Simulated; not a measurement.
# Phonon dispersion of YSe

YSe in the cubic space group Fm3̄m; a = 5.689 Å. The plot shows phonons computed with PBEsol by linear response on a 3 × 3 × 3 mesh of wavevectors (a plane-wave cutoff of 420 eV and 12 × 12 × 12 k-points), at the computed lattice constants. The density of states beside it is slightly smoothed.

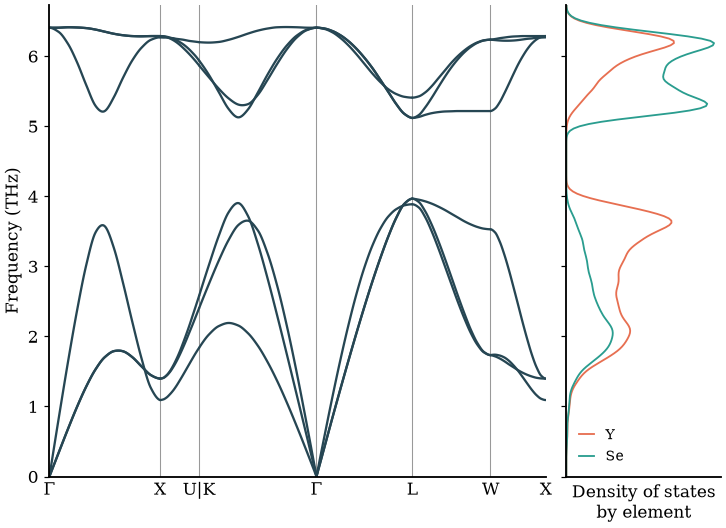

With two atoms in the primitive cell there are six branches, three of them acoustic. A gap from 3.97 to 5.12 THz parts the acoustic from the optical branches. Y has most of the kinetic energy under the gap (about 70 %), Se over it (about 70 %). Half of the modes lie below 3.96 THz, and the density of states is highest near 6.18 THz. The zero-point energy comes to 26.4 meV per atom.

The run (DFPT phonons, PBEsol, YSe, 2 atoms, k-mesh 12×12×12, cutoff 420 eV, q-mesh 3×3×3) took 88 s on 2 threads of AMD EPYC 9R45 (Zen 5), shared host.
